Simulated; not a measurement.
## Na_i (void) in BP (F-43m), charge +1

Wanted: the geometry of Na_i (void) at charge +1 in BP (F-43m), and the states that it brings. We take a cell of 54 host atoms with 1 Na put in.

Calculated with an electronic-structure code; plane-wave PAW DFT, r2SCAN; relaxation and single points of a defect supercell at fixed charge in a uniform background.

## (1) Set-up

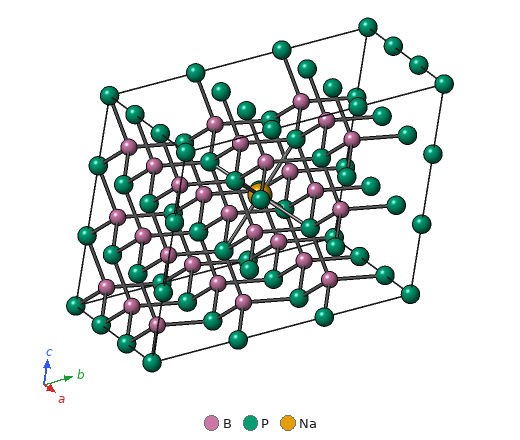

Start, viewed slightly off an axis; boron pink, phosphorus teal, sodium orange. Bonds to atoms that aren't drawn are left out. Some periodic images of atoms are drawn too.

The cell holds 55 atoms: 27 B, 27 P and 1 Na. Cell: a = 9.623 Å, b = 9.623 Å, c = 9.623 Å, α = 60.0°, β = 60.0°, γ = 60.0°. It derives from BP (space group F-43m). Nearest the centre at fractional (0.750, 0.083, 0.750): Na55 at 0.00 Å, B41 at 1.96 Å, B5 at 1.96 Å, B37 at 1.96 Å, B47 at 1.96 Å, P52 at 2.27 Å, P36 at 2.27 Å, P54 at 2.27 Å. The cell carries charge +1.

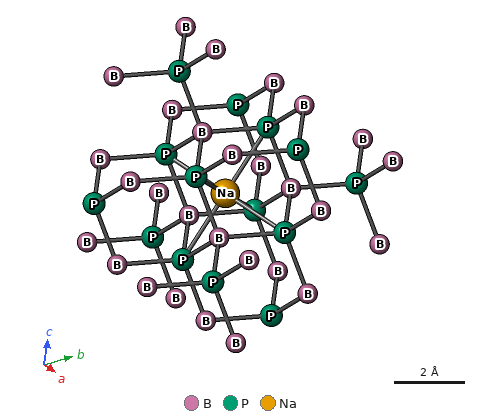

The atoms within 5 Å of the centre.

Screening for the image-charge correction: ε∞ = 9.31, ε0 = 9.42, computed on the host (DFPT, PBEsol, on the r2SCAN cell), and a cell off the functional's own equilibrium shifts the ionic part.

The cell's shortest repeat is 9.6 Å.

## (2) Relaxation, r2SCAN

Random displacements of about 0.05 Å break the site symmetry at the start, so that the relaxation can reach a distorted minimum if there is one. Forces are taken on a 2×2×2 shifted mesh. The cell holds 1 electron fewer than the neutral one, with a uniform background that keeps it neutral on the whole.

The input, qp1.relax/input.yaml:

```yaml
crystal:
  lattice:
    - [0.0, 6.80455623, 6.80455623]
    - [6.80455623, 0.0, 6.80455623]
    - [6.80455623, 6.80455623, 0.0]
  atoms:
    - { symbol: B, position: [0.0, 0.0, 0.0] }
    - { symbol: P, position: [0.25, 0.25, 0.25] }
    - { symbol: B, position: [0.0, 0.0, 0.33333333] }
    - { symbol: P, position: [0.25, 0.25, 0.58333333] }
    - { symbol: B, position: [0.0, 0.0, 0.66666667] }
    - { symbol: P, position: [0.25, 0.25, 0.91666667] }
    - { symbol: B, position: [0.0, 0.33333333, 0.0] }
    - { symbol: P, position: [0.25, 0.58333333, 0.25] }
    - { symbol: B, position: [0.0, 0.33333333, 0.33333333] }
    - { symbol: P, position: [0.25, 0.58333333, 0.58333333] }
    - { symbol: B, position: [0.0, 0.33333333, 0.66666667] }
    - { symbol: P, position: [0.25, 0.58333333, 0.91666667] }
    - { symbol: B, position: [0.0, 0.66666667, 0.0] }
    - { symbol: P, position: [0.25, 0.91666667, 0.25] }
    - { symbol: B, position: [0.0, 0.66666667, 0.33333333] }
    - { symbol: P, position: [0.25, 0.91666667, 0.58333333] }
    - { symbol: B, position: [0.0, 0.66666667, 0.66666667] }
    - { symbol: P, position: [0.25, 0.91666667, 0.91666667] }
    - { symbol: B, position: [0.33333333, 0.0, 0.0] }
    - { symbol: P, position: [0.58333333, 0.25, 0.25] }
    - { symbol: B, position: [0.33333333, 0.0, 0.33333333] }
    - { symbol: P, position: [0.58333333, 0.25, 0.58333333] }
    - { symbol: B, position: [0.33333333, 0.0, 0.66666667] }
    - { symbol: P, position: [0.58333333, 0.25, 0.91666667] }
    - { symbol: B, position: [0.33333333, 0.33333333, 0.0] }
    - { symbol: P, position: [0.58333333, 0.58333333, 0.25] }
    - { symbol: B, position: [0.33333333, 0.33333333, 0.33333333] }
    - { symbol: P, position: [0.58333333, 0.58333333, 0.58333333] }
    - { symbol: B, position: [0.33333333, 0.33333333, 0.66666667] }
    - { symbol: P, position: [0.58333333, 0.58333333, 0.91666667] }
    - { symbol: B, position: [0.33333333, 0.66666667, 0.0] }
    - { symbol: P, position: [0.58333333, 0.91666667, 0.25] }
    - { symbol: B, position: [0.33333333, 0.66666667, 0.33333333] }
    - { symbol: P, position: [0.58333333, 0.91666667, 0.58333333] }
    - { symbol: B, position: [0.33333333, 0.66666667, 0.66666667] }
    - { symbol: P, position: [0.58333333, 0.91666667, 0.91666667] }
    - { symbol: B, position: [0.66666667, 0.0, 0.0] }
    - { symbol: P, position: [0.91666667, 0.25, 0.25] }
    - { symbol: B, position: [0.66666667, 0.0, 0.33333333] }
    - { symbol: P, position: [0.91666667, 0.25, 0.58333333] }
    - { symbol: B, position: [0.66666667, 0.0, 0.66666667] }
    - { symbol: P, position: [0.91666667, 0.25, 0.91666667] }
    - { symbol: B, position: [0.66666667, 0.33333333, 0.0] }
    - { symbol: P, position: [0.91666667, 0.58333333, 0.25] }
    - { symbol: B, position: [0.66666667, 0.33333333, 0.33333333] }
    - { symbol: P, position: [0.91666667, 0.58333333, 0.58333333] }
    - { symbol: B, position: [0.66666667, 0.33333333, 0.66666667] }
    - { symbol: P, position: [0.91666667, 0.58333333, 0.91666667] }
    - { symbol: B, position: [0.66666667, 0.66666667, 0.0] }
    - { symbol: P, position: [0.91666667, 0.91666667, 0.25] }
    - { symbol: B, position: [0.66666667, 0.66666667, 0.33333333] }
    - { symbol: P, position: [0.91666667, 0.91666667, 0.58333333] }
    - { symbol: B, position: [0.66666667, 0.66666667, 0.66666667] }
    - { symbol: P, position: [0.91666667, 0.91666667, 0.91666667] }
    - { symbol: Na, position: [0.75, 0.083333, 0.75] }
  host:
    repeats: [3, 3, 3]
    atoms:
      - { symbol: B, position: [0.0, 0.0, 0.0] }
      - { symbol: P, position: [0.75, 0.75, 0.75] }
total_charge: 1
basis:
  ecutwfc: 500
  xc_grid: 2
hamiltonian:
  xc: r2scan
  pseudopotentials: { kind: paw, paw: { folder: soft_1 } }
kpoints:
  mp_grid: { grid: [2, 2, 2], shift: [0.5, 0.5, 0.5] }
scf:
  occupations: { method: fixed }
  max_iter: 60
output:
  forces: true
  charged_corrections:
    epsilon: 9.31
    static_epsilon: 9.42
    defect_position: [0.75, 0.083333, 0.75]
relax:
  f_tol: 0.02
  max_steps: 80
  random_displacement: { amplitude: 0.05, seed: 407 }
checkpoint:
  write: "../qp1.relax.run"
  compress: false
  write_wavefunctions: true
  write_every: 100000
```

The run is started by

```console
dft run input.yaml --threads 4 --pin off --max-ram 7536MiB --backend cpu --events-out ev --progress --plain --runs-dir out
```

Numbers of over 12 decimals in the logs are rounded to 6 here.

The program printed:

```text
[... repeated set-up lines and file paths are left out, and long positions are rounded to six places ...]
Engine: dft, aarch64-unknown-linux-gnu
Pseudopotentials: kind: paw
Pseudopotential: B, paw, valence charge 3, recommended cutoff 500 eV (meta_gga), soft_1/B.paw
Pseudopotential: P, paw, valence charge 5, recommended cutoff 500 eV (meta_gga), soft_1/P.paw
Pseudopotential: Na, paw, valence charge 9, recommended cutoff 500 eV (meta_gga), soft_1/Na.paw
Functional definition: r2SCAN
  parameter k0 = 0.174
  parameter k1 = 0.065
  parameter a1 = 4.9479
  exchange = r2scan_x(k0 = k0, k1 = k1, a1 = a1)
  correlation = r2scan_c
Crystal: 55 atoms, lattice volume = 630.129 Å³
Basis set: ecut = 500 eV, 16049 PW (Γ), exchange–correlation on 144×144×144 points (8 copies of the dense FFT grid, shifted against one another)
Bands: 167, of which v1, the nominal top of the filled ones, is band 112 counted from 1 (111 counted from 0)
Symmetry: 1 space group operations
k-points: 4 of 8 (time reversal used)
Non-local potential: B, projectors of the file, l = 0: 2, l = 1: 2, l = 2: 1
Non-local potential: P, projectors of the file, l = 0: 2, l = 1: 2, l = 2: 1
Non-local potential: Na, projectors of the file, l = 0: 3, l = 1: 2, l = 2: 1
PAW form: soft (Blöchl's): semilocal exchange-correlation on the pseudo side does not see the compensation charge
PAW frozen core: B, regenerated for the run's functional (the file was generated under x = pbe(κ = 0.804, μ = 0.219515), c = pbe(β = 0.066725))
PAW frozen core: P, regenerated for the run's functional (the file was generated under x = pbe(κ = 0.804, μ = 0.219515), c = pbe(β = 0.066725))
PAW frozen core: Na, regenerated for the run's functional (the file was generated under x = pbe(κ = 0.804, μ = 0.219515), c = pbe(β = 0.066725))
PAW one-centre angular grid: B, 302 points (default); XC on 223 of its mesh's 2233 points in the sphere
PAW one-centre angular grid: P, 302 points (default); XC on 160 Gauss nodes
PAW one-centre angular grid: Na, 302 points (default); XC on 317 of its mesh's 2451 points in the sphere
Initial density: superposition of atomic densities (chi_scale 0.1, normalization cell, long waves kept (reshape's long-wave potential 0.12 eV rms))
Initial wavefunctions: pseudopotential atomic-orbital guess
Functional: x = r2scan, c = r2scan; τ floored in thin density (d = 2e-4 eV/Å³)
SCF iter   1: F=—  HF=-26254.945644 eV  |F-HF|=—  |Δ(HF+E_count)|=         —  Δρ=9.06e-2  dr2=6.50e1  dr2_τ=5.95e0  ethr=3.10e-3  ⟨swp⟩=7.5  Hψ=2558  notcnv=0  defer=209
preconditioner: auto → Resta (q_TF=auto, 2.296 Å⁻¹)  ε∞=4.5  [insulator: Δε(μ)=1.772 eV  Ē_g=11.701 eV  n_scr=136 (ndim 8)  ℏωp=21.7 eV  f_vac=0.000  ε∞_Penn≈4.5]
SCF iter   2: F=—  HF=-26242.244023 eV  |F-HF|=—  |Δ(HF+E_count)|=    1.27e1  Δρ=4.45e-2  dr2=1.33e1  dr2_τ=2.72e-1  ethr=3.10e-3  ⟨swp⟩=4.0  Hψ=1222  notcnv=0  defer=203
SCF iter   3: F=—  HF=-26240.773381 eV  |F-HF|=—  |Δ(HF+E_count)|=    1.47e0  Δρ=9.44e-3  dr2=5.97e-1  dr2_τ=1.55e-2  ethr=3.10e-3  ⟨swp⟩=3.2  Hψ=855  notcnv=0  defer=206
SCF iter   4: F=—  HF=-26240.812306 eV  |F-HF|=—  |Δ(HF+E_count)|=   3.89e-2  Δρ=1.53e-3  dr2=1.14e-2  dr2_τ=7.79e-4  ethr=2.66e-4  ⟨swp⟩=2.8  Hψ=978  notcnv=0  defer=209
SCF iter   5: F=—  HF=-26240.816441 eV  |F-HF|=—  |Δ(HF+E_count)|=   4.13e-3  Δρ=3.57e-4  dr2=8.27e-4  dr2_τ=7.39e-5  ethr=5.10e-6  ⟨swp⟩=3.0  Hψ=1003  notcnv=0  defer=212
SCF iter   6: F=—  HF=-26240.816388 eV  |F-HF|=—  |Δ(HF+E_count)|=   5.26e-5  Δρ=7.09e-5  dr2=3.17e-5  dr2_τ=3.13e-6  ethr=3.69e-7  ⟨swp⟩=2.0  Hψ=1069  notcnv=0  defer=210
SCF iter   7: F=-26240.816392 eV  HF=-26240.816393 eV  |F-HF|=2.51e-7  |Δ(HF+E_count)|=   4.33e-6  Δρ=1.20e-5  dr2=8.68e-7  dr2_τ=6.26e-8  ethr=4.46e-9  ⟨swp⟩=5.0  Hψ=2204  notcnv=0
SCF 1 converged in 7 iterations: F = -26240.816392 eV  dr2 = 8.68e-7
  greatest PAW one-centre occupation: 1.002 electrons in one spin orbital (limit 2), on the Na atom at site 54 (counted from 0), in its partial waves of l = 0
relax step   1: F+E_penalty+E_count = -26240.81639243 eV  Δ(F+E_penalty+E_count) = +0.000e0 eV  max|allowed force component| = 3.688e0 eV/Å  Δτ_max = 0.0000 Å  (7 SCF iters, dr2 threshold 1.00e-5 eV, accepted)
[... the SCF cycles and remarks between the steps are left out from here to the last step ...]
relax step   2: F+E_penalty+E_count = -26243.39015079 eV  Δ(F+E_penalty+E_count) = -2.574e0 eV  max|allowed force component| = 1.725e0 eV/Å  Δτ_max = 0.0823 Å  (5 SCF iters, dr2 threshold 1.00e-4 eV, accepted)
relax step   3: F+E_penalty+E_count = -26244.15756592 eV  Δ(F+E_penalty+E_count) = -7.674e-1 eV  max|allowed force component| = 3.193e-1 eV/Å  Δτ_max = 0.0921 Å  (5 SCF iters, dr2 threshold 1.00e-4 eV, accepted)
relax step   4: F+E_penalty+E_count = -26244.17029733 eV  Δ(F+E_penalty+E_count) = -1.273e-2 eV  max|allowed force component| = 8.401e-2 eV/Å  Δτ_max = 0.0146 Å  (4 SCF iters, dr2 threshold 6.37e-6 eV, accepted)
relax step   5: F+E_penalty+E_count = -26244.17144719 eV  Δ(F+E_penalty+E_count) = -1.150e-3 eV  max|allowed force component| = 3.129e-3 eV/Å  Δτ_max = 0.0032 Å  (4 SCF iters, dr2 threshold 4.41e-7 eV, accepted)
iter 1 solved again at ethr=3.38e-11 eV; its pass at ethr=3.10e-3 eV (dr2=7.56e-8 eV) is discarded
SCF iter   1: F=—  HF=-26244.171447 eV  |F-HF|=—  |Δ(HF+E_count)|=         —  Δρ=3.47e-6  dr2=7.57e-8  dr2_τ=3.76e-9  ethr=3.38e-11  ⟨swp⟩=1.0  Hψ=1572  notcnv=0  defer=212
SCF iter   2: F=-26244.171447 eV  HF=-26244.171447 eV  |F-HF|=5.59e-9  |Δ(HF+E_count)|=   9.92e-9  Δρ=2.15e-6  dr2=2.98e-8  dr2_τ=3.52e-10  ethr=3.38e-11  ⟨swp⟩=3.0  Hψ=1580  notcnv=0
SCF 6 converged in 2 iterations: F = -26244.171447 eV  dr2 = 2.98e-8
relax step   6: F+E_penalty+E_count = -26244.17144720 eV  Δ(F+E_penalty+E_count) = -6.799e-9 eV  max|allowed force component| = 3.130e-3 eV/Å  Δτ_max = 0.0000 Å  (2 SCF iters, accepted)
NSCF: frozen V_eff on 4 k-points
the band table was solved once a step of the walk had ended and its energy, with any forces and stress, was formed, with the checks that follow a solve (4015 applications of the Hamiltonian). They found nothing against the state; [...]
iter 1 solved again at ethr=1.33e-11 eV; its pass at ethr=3.10e-3 eV (dr2=2.98e-8 eV) is discarded
SCF iter   1: F=—  HF=-26244.171447 eV  |F-HF|=—  |Δ(HF+E_count)|=         —  Δρ=2.15e-6  dr2=2.98e-8  dr2_τ=3.52e-10  ethr=1.33e-11  ⟨swp⟩=1.0  Hψ=1868  notcnv=0
SCF iter   2: F=-26244.171447 eV  HF=-26244.171447 eV  |F-HF|=2.68e-9  |Δ(HF+E_count)|=   4.94e-9  Δρ=1.37e-6  dr2=1.25e-8  dr2_τ=1.49e-10  ethr=1.33e-11  ⟨swp⟩=3.0  Hψ=1287  notcnv=0
SCF 7 converged in 2 iterations: F = -26244.171447 eV  dr2 = 1.25e-8
NSCF: frozen V_eff on 4 k-points
the band table was solved once a step of the walk had ended and its energy, with any forces and stress, was formed, with the checks that follow a solve (2449 applications of the Hamiltonian). They found nothing against the state; [...]
SCF converged after 2 iterations
Free energy (F): -26244.171447 eV
Harris-Foulkes:  -26244.171447 eV  (|F-HF|=2.68e-9)
Internal energy: -26244.171447 eV  (E = F + TS)
E sigma→0 (E₀):  -26244.171447 eV
Fermi energy:    9.180930 eV
--- Per-component energies (eV) ---
  E_band       = 371.778147
  E_kinetic    = 3377.892342
  E_local      = -3321.823306  (includes V_loc(G=0)·N_el)
  E_nonlocal   = 1332.443157
  E_hartree    = 1112.348673
  E_xc         = -2773.085743
  E_vxc        = -2990.530546  (∫ρ·V_xc dr)
  E_paw        = -17730.160351  (= ΣΔE_a)
  E_vpaw       = -387.737159  (= ΣTr[D̂ρ^β])
  E_aug_tail   = -0.000028  (compensation charges beyond the density's cutoff)
  E_vtau       = 136.835218  (kinetic-family band-sum trace: ∫τ·v_τ [+ j·A + Jᵃ·Aᵃ] dr)
  E_ewald      = -8238.809243
  E_core_change = -2.976948  (= ΣΔE_core)
  E_smearing   = -0.000000  (= −TS)
  E_closure    = -0.000000  (closes the sum)
  E_deformation_potential = 16.610039  (in the stress; not in F)
  Σ components = -26244.171447   (vs F -26244.171447, Δ=0.00e0)
--- Forces (eV/Å), atoms counted from 1 ---
  atom   1  B      0.00092376     0.00034944     0.00085796
  atom   2  P      0.00048842     0.00126988     0.00050129
  [... 2 atoms left out ...]
  atom   5  B      0.00105177     0.00030948    -0.00226577
  [... 16 atoms left out ...]
  atom  22  P      0.00076325    -0.00259085     0.00032619
  [... 1 atom left out ...]
  atom  24  P      0.00108704    -0.00124340    -0.00013477
  [... 11 atoms left out ...]
  atom  36  P     -0.00199713    -0.00147468    -0.00234010
  atom  37  B     -0.00025554     0.00105715     0.00266334
  [... 3 atoms left out ...]
  atom  41  B     -0.00055675    -0.00000018     0.00038428
  [... 5 atoms left out ...]
  atom  47  B      0.00034012     0.00068980    -0.00070278
  [... 4 atoms left out ...]
  atom  52  P     -0.00157289    -0.00043977    -0.00045552
  [... 1 atom left out ...]
  atom  54  P     -0.00016255    -0.00056043    -0.00045257
  atom  55  Na     0.00074373     0.00313330     0.00209070
  max |Σ_I F_I| component: 7.82e-4 eV/Å
--- Charged-cell corrections in eV (Makov–Payne, q = +1.000 e, ε = 9.420) ---
  F (periodic)     = -26244.171447  (uncorrected; the corrections below are reported, never added to it)
  E_corr1          = +0.257494  (monopole, q²α_M/2εL)
  F Makov-Payne    = -26243.913953  (F + E_corr1; no measured alignment; for a localised charge, not one spread in a band: unchecked)
  no potential alignment in this run, which stands beside a crystal: run the host's input off dft write-host-input, and read the two finished runs by dft place-levels (neither reads a slab, a wire or a sheet, whose cell leaves a vacuum)
--- Band table (eV) ---
  k-point 0: bands = ["-45.0112", "-15.6423", "-15.6400", "-15.6398", [... 159 left out ...] "15.9162", "15.9164", "15.9405", "16.9131"]
  k-point 1: bands = ["-45.0112", "-15.6423", "-15.6400", "-15.6398", [... 159 left out ...] "15.8928", "15.8944", "16.0080", "16.0402"]
  [... further k-points left out ...]
--- Relaxed structure (6 steps of the walk, 6 accepted, 0 SCFs on fresh bases) ---
  F+E_penalty+E_count = -26244.17144720 eV   max|allowed force component| = 3.130e-3 eV/Å
  atoms:
    - { symbol: B, position: [0.001385, -0.000516, 0.002358] }
    - { symbol: P, position: [0.249783, 0.249701, 0.250752] }
    [... 2 atoms left out ...]
    - { symbol: B, position: [0.014577, -0.005478, 0.662438] }
    [... 16 atoms left out ...]
    - { symbol: P, position: [0.575546, 0.256806, 0.576510] }
    [... 1 atom left out ...]
    - { symbol: P, position: [0.575618, 0.256898, 0.924857] }
    [... 11 atoms left out ...]
    - { symbol: P, position: [0.575525, 0.908562, 0.924790] }
    - { symbol: B, position: [0.661457, -0.005503, 0.015570] }
    [... 3 atoms left out ...]
    - { symbol: B, position: [0.661355, -0.005617, 0.662348] }
    [... 5 atoms left out ...]
    - { symbol: B, position: [0.661489, 0.347592, 0.662447] }
    [... 4 atoms left out ...]
    - { symbol: P, position: [0.923792, 0.908575, 0.576505] }
    [... 1 atom left out ...]
    - { symbol: P, position: [0.923879, 0.908645, 0.924853] }
    - { symbol: Na, position: [0.749668, 0.082697, 0.750689] }
```

Wall time 1.9 min (4 threads of Arm Neoverse V2, shared host); peak memory 3.1 GiB; 7.5 min of CPU time.

Relaxation path:

```csv
step,energy less that of the first step (eV),largest force component (eV/Å)
1,0.0000,3.6884
2,-2.5738,1.7254
3,-3.3412,0.3193
4,-3.3539,0.0840
5,-3.3551,0.0031
6,-3.3551,0.0031
```

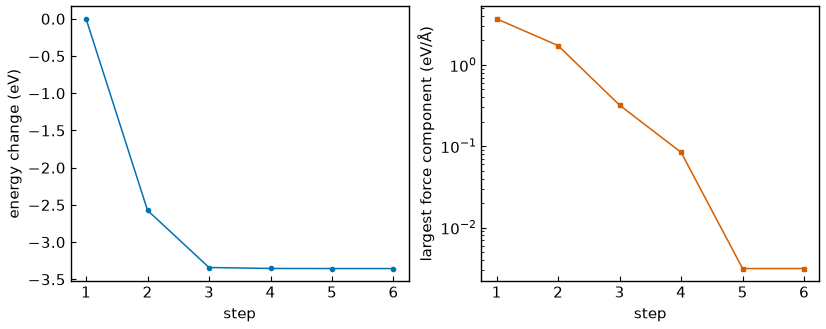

Energy and largest force along the relaxation.

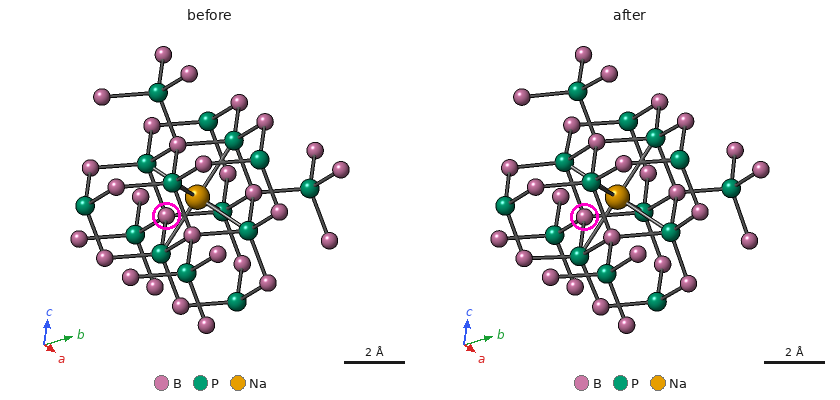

Before and after: the atoms that start within 5 Å of the centre. B41, which moves most, is ringed if it is among them.

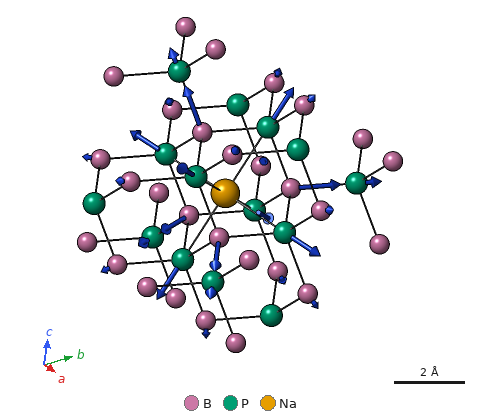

Displacements in the relaxation from the typed sites near the centre, exaggerated, the mean shift taken out; the longest in the cell stands for 0.12 Å.

The atoms that moved most (Å, from the sites as typed, ahead of the random displacement, the mean shift of all atoms taken out):

```csv
atom,dx,dy,dz,length
B41,-0.068,-0.068,-0.068,0.118
B37,0.068,0.068,-0.067,0.117
B5,-0.067,0.068,0.068,0.117
B47,0.068,-0.067,0.068,0.117
P36,-0.001,-0.001,-0.102,0.102
P52,-0.102,-0.001,-0.001,0.102
P22,-0.001,-0.102,-0.001,0.102
P54,0.000,0.102,0.000,0.102
```

The largest force component ends at 0.0031 eV/Å, within the tolerance of 0.02 eV/Å. The energy fell by 3.36 eV, counted from the randomly displaced start.

Neighbours of Na55 at the end:

```csv
atom,distance (Å)
B37,2.081
B47,2.081
B5,2.081
B41,2.082
P36,2.370
P22,2.370
P52,2.370
P24,2.370
P54,2.371
P40,2.371
```

(Part 1 of 2 ends here.)

[Logs are printed without paths, hosts, clocks, repeated set-up lines and the standing remarks that a program may print on its own settings, such as how far it seeks lower states.]

[Hosts, paths, dates, database ids (printed as entryN), source tags and the programs' standing remarks are cut or masked in the printed files.]

[A defect's name tells the site on which it was built; relaxed atoms can leave that site.]

[For some hosts the program warned that the k-mesh of the response run may be too coarse for force constants and the static dielectric constant; such warnings are not shown here.]
